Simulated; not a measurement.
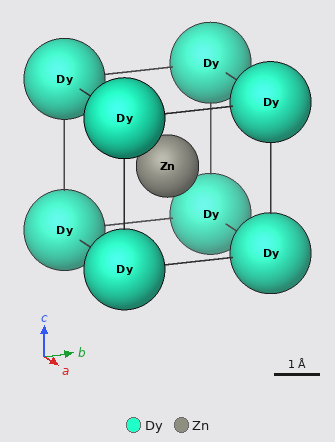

Fig. 1: The structure (spheres-only view of the cell of the calculation, seen slightly off an axis).

Single-point calculation of DyZn (part 1 of 2)

DyZn (P4/mmm, 2 atoms in the cell), computed with DFT, PBE, PAW with the program's default frozen-core files, fully relativistic files with spin-orbit coupling.

The structure derives from an entry of the Crystallography Open Database. It belongs to a series of runs on one base structure; here: spin-orbit coupling, moments along 001, PAW files. Figures and captions count atoms from 1; the log counts them from 0 in places.

Log
```
settings of this run that can trade accuracy for cost: output.eigenvalues: false. Do not mix this run's numbers with those of runs without the same settings; the input reference describes each key
Dy: projections on atomic orbitals take those of the free atom [Kr 4d10] 4f10 5s2 5p6 5d0 6s2, of charge +0.00 (hamiltonian.pseudopotentials.projection_atoms); the dataset's partial waves leave at most 3.6e-4 of an orbital's norm unspanned inside its sphere
band count auto-derived: 44 (N_el = 32.0; filled up to band 32; 40 by the electrons, moments and atoms)
Engine: dft, aarch64-unknown-linux-gnu
Pseudopotentials: kind: paw_fr
Pseudopotential: Dy, paw_fr, valence charge 20, recommended cutoff 420 eV (normal), Dy.paw#standard-fr
Pseudopotential: Zn, paw_fr, valence charge 12, recommended cutoff 420 eV (normal), Zn.paw#standard-fr
Functional definition: PBE
  parameter kappa = 0.804
  parameter beta = 0.06672455060314922
  exchange = pbe_x(kappa = kappa, mu = beta*pi^2/3)
  correlation = pbe_c(beta = beta)
Crystal: 2 atoms, lattice volume = 45.130 Å³
Basis set: ecut = 420 eV, 895 PW (Γ)
Bands: 44, of which v1, the nominal top of the filled ones, is band 32 counted from 1 (31 counted from 0)
Symmetry: 8 space group operations + 8 with time reversal
Magnetic group: BNS 123.345 (UNI 1005), of the structure as read, at distance tolerance 3.6e-5 Å
k-points: 75 of 729 (time reversal used)
Projection manifold: j_resolved (fully-relativistic pseudo-atomic orbitals)
Non-local potential: Dy, projectors of the file, l = 0: 3, l = 1: 4, l = 2: 4, l = 3: 6
Non-local potential: Zn, projectors of the file, l = 0: 2, l = 1: 4, l = 2: 6, l = 3: 2
PAW form: soft (Blöchl's): semilocal exchange-correlation on the pseudo side does not see the compensation charge
PAW one-centre angular grid: Dy, 590 points (default); XC on 64 Gauss nodes
PAW one-centre angular grid: Zn, 590 points (default); XC on 64 Gauss nodes
Initial density: superposition of atomic densities (chi_scale 0.1, normalization cell)
Starting moments: Σ|m| = 4.6 μB on 1 of 2 sites
Initial wavefunctions: pseudopotential atomic-orbital guess
Functional: x = pbe(κ = 0.804, μ = 0.2195149727645171), c = pbe(β = 0.06672455060314922)
SCF iter   1: F=—  HF=-13936.438938 eV  |F-HF|=—  |Δ(HF+E_count)|=         —  Δρ=2.76e-1  dr2=8.91e-1  dr2_m=7.87e0  ethr=3.10e-3  |M|=4.75e0 ∫|m|=4.76e0 μB  |m|>n=0.0e0 m-floor=0.0e0 τ_xc=3.9e-15 mc-row=0.0e0  β_m=0.30  ⟨swp⟩=8.3  Hψ=17961  notcnv=0  defer=3
Mixer restart at iter 1: flushing history
preconditioner: auto → Kerker (q_TF=auto, 2.576 Å⁻¹)  [metal: Δε(μ)=0.000 eV  Ē_g=8.937 eV  σ=0.050 eV  W_gap=0.00  n_scr=18 (ndim 8)  ℏωp=30.3 eV  f_vac=0.000  D(μ)=7.65/eV (n_scr^D=122)]
spin=Noncollinear: Kerker preconditioning applied to the charge; magnetization (m_x, m_y, m_z) channels mix plain (no charge-response kernel on spin).
SCF iter   2: F=—  HF=-13936.595555 eV  |F-HF|=—  |Δ(HF+E_count)|=   1.57e-1  Δρ=2.05e-1  dr2=2.13e-1  dr2_m=4.34e0  ethr=2.78e-3  |M|=4.74e0 ∫|m|=4.75e0 μB  |m|>n=0.0e0 m-floor=0.0e0 τ_xc=1.3e-3 mc-row=0.0e0  β_m=0.65  ⟨swp⟩=2.0  Hψ=6522  notcnv=0  defer=74
SCF iter   3: F=—  HF=-13938.153291 eV  |F-HF|=—  |Δ(HF+E_count)|=    1.56e0  Δρ=6.29e-2  dr2=1.03e0  dr2_m=1.05e-2  ethr=6.65e-4  |M|=4.69e0 ∫|m|=4.70e0 μB  |m|>n=0.0e0 m-floor=0.0e0 τ_xc=1.4e-3 mc-row=0.0e0  β_m=0.51  ⟨swp⟩=5.2  Hψ=9731  notcnv=0  defer=76
SCF iter   4: F=—  HF=-13937.102366 eV  |F-HF|=—  |Δ(HF+E_count)|=    1.05e0  Δρ=6.53e-3  dr2=2.17e-2  dr2_m=2.92e-3  ethr=6.65e-4  |M|=4.67e0 ∫|m|=4.68e0 μB  |m|>n=0.0e0 m-floor=0.0e0 τ_xc=1.2e-3 mc-row=0.0e0  β_m=0.75  ⟨swp⟩=4.3  Hψ=10448  notcnv=0  defer=39
SCF iter   5: F=—  HF=-13937.008969 eV  |F-HF|=—  |Δ(HF+E_count)|=   9.34e-2  Δρ=3.31e-3  dr2=6.97e-3  dr2_m=9.16e-4  ethr=6.77e-5  |M|=4.67e0 ∫|m|=4.68e0 μB  |m|>n=0.0e0 m-floor=0.0e0 τ_xc=1.1e-3 mc-row=0.0e0  β_m=0.88  ⟨swp⟩=3.0  Hψ=7027  notcnv=0  defer=78
SCF iter   6: F=—  HF=-13936.983579 eV  |F-HF|=—  |Δ(HF+E_count)|=         —  Δρ=1.37e-2  dr2=1.10e-2  dr2_m=2.19e-2  ethr=2.18e-5  |M|=4.63e0 ∫|m|=4.67e0 μB  |m|>n=0.0e0 m-floor=0.0e0 τ_xc=9.2e-4 mc-row=0.0e0  β_m=0.88  ⟨swp⟩=2.9  Hψ=6816  notcnv=0  defer=80
Mixer restart at iter 6: flushing history
SCF iter   7: F=—  HF=-13937.170824 eV  |F-HF|=—  |Δ(HF+E_count)|=   1.87e-1  Δρ=5.83e-3  dr2=8.47e-3  dr2_m=3.92e-3  ethr=2.18e-5  |M|=4.60e0 ∫|m|=4.64e0 μB  |m|>n=0.0e0 m-floor=0.0e0 τ_xc=3.6e-3 mc-row=0.0e0  β_m=0.94  ⟨swp⟩=3.0  Hψ=7720  notcnv=0  defer=80
SCF iter   8: F=—  HF=-13937.204474 eV  |F-HF|=—  |Δ(HF+E_count)|=   3.37e-2  Δρ=7.07e-3  dr2=1.55e-2  dr2_m=8.38e-4  ethr=2.18e-5  |M|=4.59e0 ∫|m|=4.62e0 μB  |m|>n=0.0e0 m-floor=0.0e0 τ_xc=5.5e-3 mc-row=0.0e0  β_m=0.75  ⟨swp⟩=3.9  Hψ=8930  notcnv=0  defer=121
SCF iter   9: F=—  HF=-13937.175949 eV  |F-HF|=—  |Δ(HF+E_count)|=   2.85e-2  Δρ=3.27e-3  dr2=2.84e-3  dr2_m=1.20e-3  ethr=2.18e-5  |M|=4.58e0 ∫|m|=4.61e0 μB  |m|>n=0.0e0 m-floor=0.0e0 τ_xc=5.7e-3 mc-row=0.0e0  β_m=0.87  ⟨swp⟩=3.1  Hψ=8124  notcnv=0  defer=109
SCF iter  10: F=—  HF=-13937.162243 eV  |F-HF|=—  |Δ(HF+E_count)|=   1.37e-2  Δρ=9.93e-4  dr2=3.97e-4  dr2_m=8.61e-5  ethr=8.87e-6  |M|=4.56e0 ∫|m|=4.59e0 μB  |m|>n=0.0e0 m-floor=0.0e0 τ_xc=6.7e-3 mc-row=0.0e0  β_m=0.81  ⟨swp⟩=2.1  Hψ=7016  notcnv=0  defer=121
SCF iter  11: F=—  HF=-13937.160428 eV  |F-HF|=—  |Δ(HF+E_count)|=         —  Δρ=5.60e-3  dr2=1.18e-2  dr2_m=2.89e-3  ethr=1.24e-6  |M|=4.51e0 ∫|m|=4.55e0 μB  |m|>n=0.0e0 m-floor=0.0e0 τ_xc=7.0e-3 mc-row=0.0e0  β_m=0.81  ⟨swp⟩=2.0  Hψ=6121  notcnv=0  defer=121
Mixer restart at iter 11: flushing history
SCF iter  12: F=—  HF=-13937.219923 eV  |F-HF|=—  |Δ(HF+E_count)|=   5.95e-2  Δρ=6.17e-2  dr2=1.34e0  dr2_m=3.33e-1  ethr=1.24e-6  |M|=4.96e0 ∫|m|=5.00e0 μB  |m|>n=0.0e0 m-floor=0.0e0 τ_xc=6.9e-3 mc-row=0.0e0  β_m=0.44  ⟨swp⟩=4.9  Hψ=10371  notcnv=0  defer=121  recentre
SCF iter  13: F=—  HF=-13937.159989 eV  |F-HF|=—  |Δ(HF+E_count)|=   5.99e-2  Δρ=1.34e-3  dr2=7.27e-4  dr2_m=1.48e-4  ethr=1.24e-6  |M|=4.54e0 ∫|m|=4.58e0 μB  |m|>n=0.0e0 m-floor=0.0e0 τ_xc=7.0e-3 mc-row=0.0e0  β_m=0.39  ⟨swp⟩=4.0  Hψ=9516  notcnv=0  defer=111
SCF iter  14: F=—  HF=-13937.159961 eV  |F-HF|=—  |Δ(HF+E_count)|=   2.78e-5  Δρ=3.82e-4  dr2=3.00e-5  dr2_m=1.52e-5  ethr=1.24e-6  |M|=4.55e0 ∫|m|=4.59e0 μB  |m|>n=0.0e0 m-floor=0.0e0 τ_xc=6.9e-3 mc-row=0.0e0  β_m=0.70  ⟨swp⟩=1.0  Hψ=3189  notcnv=0  defer=111
SCF iter  15: F=—  HF=-13937.159986 eV  |F-HF|=—  |Δ(HF+E_count)|=   2.47e-5  Δρ=1.20e-3  dr2=4.94e-4  dr2_m=1.39e-4  ethr=9.38e-8  |M|=4.56e0 ∫|m|=4.59e0 μB  |m|>n=0.0e0 m-floor=0.0e0 τ_xc=6.9e-3 mc-row=0.0e0  β_m=0.70  ⟨swp⟩=2.3  Hψ=5286  notcnv=0  defer=111
SCF iter  16: F=—  HF=-13937.159969 eV  |F-HF|=—  |Δ(HF+E_count)|=   1.71e-5  Δρ=3.27e-4  dr2=3.74e-5  dr2_m=1.08e-5  ethr=9.38e-8  |M|=4.55e0 ∫|m|=4.59e0 μB  |m|>n=0.0e0 m-floor=0.0e0 τ_xc=6.9e-3 mc-row=0.0e0  β_m=0.82  ⟨swp⟩=3.0  Hψ=5583  notcnv=0  defer=111
SCF iter  17: F=—  HF=-13937.159968 eV  |F-HF|=—  |Δ(HF+E_count)|=   8.95e-7  Δρ=5.31e-5  dr2=9.06e-7  dr2_m=1.68e-7  ethr=9.38e-8  |M|=4.55e0 ∫|m|=4.59e0 μB  |m|>n=0.0e0 m-floor=0.0e0 τ_xc=6.9e-3 mc-row=0.0e0  β_m=0.82  ⟨swp⟩=1.0  Hψ=3189  notcnv=0  defer=111
SCF iter  18: F=—  HF=-13937.159969 eV  |F-HF|=—  |Δ(HF+E_count)|=   5.26e-7  Δρ=1.02e-4  dr2=3.42e-6  dr2_m=7.58e-7  ethr=2.83e-9  |M|=4.55e0 ∫|m|=4.59e0 μB  |m|>n=0.0e0 m-floor=0.0e0 τ_xc=6.9e-3 mc-row=0.0e0  β_m=0.17  ⟨swp⟩=2.1  Hψ=4878  notcnv=0  defer=111
SCF iter  19: F=—  HF=-13937.159969 eV  |F-HF|=—  |Δ(HF+E_count)|=   3.77e-7  Δρ=7.67e-5  dr2=2.42e-6  dr2_m=4.88e-7  ethr=2.83e-9  |M|=4.55e0 ∫|m|=4.59e0 μB  |m|>n=0.0e0 m-floor=0.0e0 τ_xc=6.9e-3 mc-row=0.0e0  β_m=0.54  ⟨swp⟩=2.0  Hψ=5145  notcnv=0  defer=111
SCF iter  20: F=-13937.159971 eV  HF=-13937.159971 eV  |F-HF|=2.38e-7  |Δ(HF+E_count)|=   2.56e-6  Δρ=5.22e-5  dr2=5.81e-7  dr2_m=2.86e-7  ethr=2.83e-9  |M|=4.55e0 ∫|m|=4.59e0 μB  |m|>n=0.0e0 m-floor=0.0e0 τ_xc=6.8e-3 mc-row=0.0e0  β_m=0.43  ⟨swp⟩=2.2  Hψ=5642  notcnv=0  defer=111
SCF iter  21: F=-13937.159973 eV  HF=-13937.159976 eV  |F-HF|=2.79e-6  |Δ(HF+E_count)|=   4.19e-6  Δρ=1.12e-4  dr2=4.01e-6  dr2_m=1.10e-6  ethr=1.82e-9  |M|=4.55e0 ∫|m|=4.59e0 μB  |m|>n=0.0e0 m-floor=0.0e0 τ_xc=6.8e-3 mc-row=0.0e0  β_m=0.48  ⟨swp⟩=2.6  Hψ=5695  notcnv=0  defer=111  recentre
SCF iter  22: F=-13937.159976 eV  HF=-13937.159976 eV  |F-HF|=1.74e-7  |Δ(HF+E_count)|=   7.71e-8  Δρ=5.35e-5  dr2=5.49e-7  dr2_m=3.04e-7  ethr=1.82e-9  |M|=4.55e0 ∫|m|=4.59e0 μB  |m|>n=0.0e0 m-floor=0.0e0 τ_xc=6.8e-3 mc-row=0.0e0  β_m=0.66  ⟨swp⟩=2.5  Hψ=4783  notcnv=0  defer=111
SCF iter  23: F=-13937.159988 eV  HF=-13937.159987 eV  |F-HF|=9.02e-7  |Δ(HF+E_count)|=   1.13e-5  Δρ=6.83e-5  dr2=7.27e-7  dr2_m=5.01e-7  ethr=1.72e-9  |M|=4.55e0 ∫|m|=4.59e0 μB  |m|>n=0.0e0 m-floor=0.0e0 τ_xc=6.8e-3 mc-row=0.0e0  β_m=0.81  ⟨swp⟩=3.0  Hψ=7709  notcnv=0  defer=111
SCF iter  24: F=-13937.160023 eV  HF=-13937.160021 eV  |F-HF|=1.81e-6  |Δ(HF+E_count)|=   3.45e-5  Δρ=1.29e-4  dr2=3.03e-6  dr2_m=1.78e-6  ethr=1.72e-9  |M|=4.55e0 ∫|m|=4.59e0 μB  |m|>n=0.0e0 m-floor=0.0e0 τ_xc=6.8e-3 mc-row=0.0e0  β_m=0.89  ⟨swp⟩=3.2  Hψ=8130  notcnv=0  defer=111
SCF iter  25: F=-13937.160100 eV  HF=-13937.160132 eV  |F-HF|=3.22e-5  |Δ(HF+E_count)|=   1.11e-4  Δρ=3.77e-4  dr2=4.54e-5  dr2_m=1.45e-5  ethr=1.72e-9  |M|=4.55e0 ∫|m|=4.59e0 μB  |m|>n=0.0e0 m-floor=0.0e0 τ_xc=6.8e-3 mc-row=0.0e0  β_m=0.99  ⟨swp⟩=4.1  Hψ=9829  notcnv=0  defer=111
SCF iter  26: F=-13937.159114 eV  HF=-13937.160430 eV  |F-HF|=1.32e-3  |Δ(HF+E_count)|=   2.98e-4  Δρ=1.94e-3  dr2=1.36e-3  dr2_m=3.49e-4  ethr=1.72e-9  |M|=4.56e0 ∫|m|=4.60e0 μB  |m|>n=0.0e0 m-floor=0.0e0 τ_xc=6.8e-3 mc-row=0.0e0  β_m=0.96  ⟨swp⟩=4.3  Hψ=10729  notcnv=0  defer=111  recentre
SCF iter  27: F=-13937.160171 eV  HF=-13937.160403 eV  |F-HF|=2.32e-4  |Δ(HF+E_count)|=   2.76e-5  Δρ=8.43e-4  dr2=2.58e-4  dr2_m=6.91e-5  ethr=1.72e-9  |M|=4.56e0 ∫|m|=4.59e0 μB  |m|>n=0.0e0 m-floor=0.0e0 τ_xc=6.8e-3 mc-row=0.0e0  β_m=1.00  ⟨swp⟩=3.0  Hψ=8390  notcnv=0  defer=110
SCF iter  28: F=-13937.160104 eV  HF=-13937.160428 eV  |F-HF|=3.24e-4  |Δ(HF+E_count)|=   2.51e-5  Δρ=1.01e-3  dr2=1.90e-4  dr2_m=7.76e-5  ethr=1.72e-9  |M|=4.55e0 ∫|m|=4.59e0 μB  |m|>n=0.0e0 m-floor=0.0e0 τ_xc=6.7e-3 mc-row=0.0e0  β_m=1.00  ⟨swp⟩=4.7  Hψ=11210  notcnv=0  defer=110  recentre
SCF iter  29: F=-13937.159501 eV  HF=-13937.160496 eV  |F-HF|=9.95e-4  |Δ(HF+E_count)|=   6.84e-5  Δρ=1.59e-3  dr2=9.16e-4  dr2_m=2.22e-4  ethr=1.72e-9  |M|=4.56e0 ∫|m|=4.60e0 μB  |m|>n=0.0e0 m-floor=0.0e0 τ_xc=6.8e-3 mc-row=0.0e0  β_m=1.00  ⟨swp⟩=4.1  Hψ=11097  notcnv=0  defer=109  recentre
SCF iter  30: F=-13937.159150 eV  HF=-13937.160529 eV  |F-HF|=1.38e-3  |Δ(HF+E_count)|=   3.22e-5  Δρ=1.86e-3  dr2=1.18e-3  dr2_m=2.98e-4  ethr=1.72e-9  |M|=4.54e0 ∫|m|=4.58e0 μB  |m|>n=0.0e0 m-floor=0.0e0 τ_xc=6.7e-3 mc-row=0.0e0  β_m=0.31  ⟨swp⟩=4.3  Hψ=10227  notcnv=0  defer=109  recentre
SCF iter  31: F=-13937.160405 eV  HF=-13937.160415 eV  |F-HF|=1.00e-5  |Δ(HF+E_count)|=   1.13e-4  Δρ=2.37e-4  dr2=1.98e-5  dr2_m=6.16e-6  ethr=1.72e-9  |M|=4.55e0 ∫|m|=4.59e0 μB  |m|>n=0.0e0 m-floor=0.0e0 τ_xc=6.8e-3 mc-row=0.0e0  β_m=0.24  ⟨swp⟩=4.4  Hψ=10203  notcnv=0  defer=109
SCF iter  32: F=-13937.160431 eV  HF=-13937.160437 eV  |F-HF|=5.25e-6  |Δ(HF+E_count)|=   2.12e-5  Δρ=1.22e-4  dr2=4.20e-6  dr2_m=1.20e-6  ethr=1.72e-9  |M|=4.55e0 ∫|m|=4.59e0 μB  |m|>n=0.0e0 m-floor=0.0e0 τ_xc=6.8e-3 mc-row=0.0e0  β_m=0.25  ⟨swp⟩=3.0  Hψ=8453  notcnv=0  defer=109
SCF iter  33: F=-13937.160449 eV  HF=-13937.160454 eV  |F-HF|=4.72e-6  |Δ(HF+E_count)|=   1.74e-5  Δρ=1.26e-4  dr2=4.52e-6  dr2_m=1.41e-6  ethr=1.72e-9  |M|=4.55e0 ∫|m|=4.59e0 μB  |m|>n=0.0e0 m-floor=0.0e0 τ_xc=6.8e-3 mc-row=0.0e0  β_m=0.72  ⟨swp⟩=3.0  Hψ=8074  notcnv=0  defer=109
SCF iter  34: F=-13937.160451 eV  HF=-13937.160458 eV  |F-HF|=7.06e-6  |Δ(HF+E_count)|=   4.59e-6  Δρ=1.51e-4  dr2=7.49e-6  dr2_m=2.08e-6  ethr=1.72e-9  |M|=4.55e0 ∫|m|=4.59e0 μB  |m|>n=0.0e0 m-floor=0.0e0 τ_xc=6.8e-3 mc-row=0.0e0  β_m=0.86  ⟨swp⟩=3.0  Hψ=7636  notcnv=0  defer=109
SCF iter  35: F=-13937.160381 eV  HF=-13937.160459 eV  |F-HF|=7.81e-5  |Δ(HF+E_count)|=   9.14e-7  Δρ=4.58e-4  dr2=7.55e-5  dr2_m=1.89e-5  ethr=1.72e-9  |M|=4.55e0 ∫|m|=4.59e0 μB  |m|>n=0.0e0 m-floor=0.0e0 τ_xc=6.8e-3 mc-row=0.0e0  β_m=0.81  ⟨swp⟩=3.0  Hψ=7003  notcnv=0  defer=109  recentre
SCF iter  36: F=-13937.160392 eV  HF=-13937.160446 eV  |F-HF|=5.42e-5  |Δ(HF+E_count)|=   1.35e-5  Δρ=3.72e-4  dr2=5.07e-5  dr2_m=1.24e-5  ethr=1.72e-9  |M|=4.56e0 ∫|m|=4.59e0 μB  |m|>n=0.0e0 m-floor=0.0e0 τ_xc=6.8e-3 mc-row=0.0e0  β_m=0.86  ⟨swp⟩=3.1  Hψ=8163  notcnv=0  defer=109  recentre
SCF iter  37: F=-13937.160440 eV  HF=-13937.160459 eV  |F-HF|=1.92e-5  |Δ(HF+E_count)|=   1.32e-5  Δρ=2.25e-4  dr2=1.81e-5  dr2_m=4.33e-6  ethr=1.72e-9  |M|=4.55e0 ∫|m|=4.59e0 μB  |m|>n=0.0e0 m-floor=0.0e0 τ_xc=6.8e-3 mc-row=0.0e0  β_m=0.12  ⟨swp⟩=3.3  Hψ=8201  notcnv=0  defer=109  recentre
SCF iter  38: F=-13937.160458 eV  HF=-13937.160458 eV  |F-HF|=1.33e-7  |Δ(HF+E_count)|=   9.22e-7  Δρ=1.45e-5  dr2=5.70e-8  dr2_m=2.22e-8  ethr=1.72e-9  |M|=4.55e0 ∫|m|=4.59e0 μB  |m|>n=0.0e0 m-floor=0.0e0 τ_xc=6.8e-3 mc-row=0.0e0  β_m=0.62  ⟨swp⟩=2.1  Hψ=5198  notcnv=0  defer=109
SCF iter  39: F=-13937.160456 eV  HF=-13937.160458 eV  |F-HF|=2.04e-6  |Δ(HF+E_count)|=   2.63e-7  Δρ=7.25e-5  dr2=1.93e-6  dr2_m=5.24e-7  ethr=1.78e-10  |M|=4.55e0 ∫|m|=4.59e0 μB  |m|>n=0.0e0 m-floor=0.0e0 τ_xc=6.8e-3 mc-row=0.0e0  β_m=0.62  ⟨swp⟩=2.9  Hψ=6427  notcnv=0  defer=109  recentre
SCF iter  40: F=-13937.160456 eV  HF=-13937.160459 eV  |F-HF|=2.30e-6  |Δ(HF+E_count)|=   9.29e-8  Δρ=8.05e-5  dr2=2.25e-6  dr2_m=5.65e-7  ethr=1.78e-10  |M|=4.55e0 ∫|m|=4.59e0 μB  |m|>n=0.0e0 m-floor=0.0e0 τ_xc=6.8e-3 mc-row=0.0e0  β_m=0.62  ⟨swp⟩=3.2  Hψ=6887  notcnv=0  defer=109  recentre
SCF iter  41: F=-13937.160458 eV  HF=-13937.160458 eV  |F-HF|=3.94e-8  |Δ(HF+E_count)|=   9.82e-8  Δρ=1.22e-5  dr2=4.10e-8  dr2_m=1.57e-8  ethr=1.78e-10  |M|=4.55e0 ∫|m|=4.59e0 μB  |m|>n=0.0e0 m-floor=0.0e0 τ_xc=6.8e-3 mc-row=0.0e0  β_m=0.52  ⟨swp⟩=2.0  Hψ=5658  notcnv=0  defer=109
SCF iter  42: F=-13937.160458 eV  HF=-13937.160458 eV  |F-HF|=1.40e-8  |Δ(HF+E_count)|=   2.92e-8  Δρ=5.76e-6  dr2=1.27e-8  dr2_m=2.69e-9  ethr=1.28e-10  |M|=4.55e0 ∫|m|=4.59e0 μB  |m|>n=0.0e0 m-floor=0.0e0 τ_xc=6.8e-3 mc-row=0.0e0  β_m=0.39  ⟨swp⟩=2.0  Hψ=5594  notcnv=0  defer=109
SCF iter  43: F=-13937.160458 eV  HF=-13937.160458 eV  |F-HF|=5.17e-9  |Δ(HF+E_count)|=  1.58e-10  Δρ=4.28e-6  dr2=5.42e-9  dr2_m=1.90e-9  ethr=3.96e-11  |M|=4.55e0 ∫|m|=4.59e0 μB  |m|>n=0.0e0 m-floor=0.0e0 τ_xc=6.8e-3 mc-row=0.0e0  β_m=0.69  ⟨swp⟩=2.1  Hψ=4023  notcnv=0  defer=109
```

Cost: the run behind this (2 atoms in its input) needed 4.1 min (wall time) on 2 threads of Arm Neoverse V2, with a peak memory of 0.76 GiB. Launch command: `dft run input.yaml --threads 2 --pin off --max-ram 4096MiB --backend cpu --events-out ev --progress --plain --runs-dir out`. The host was shared, and the program was a development build.
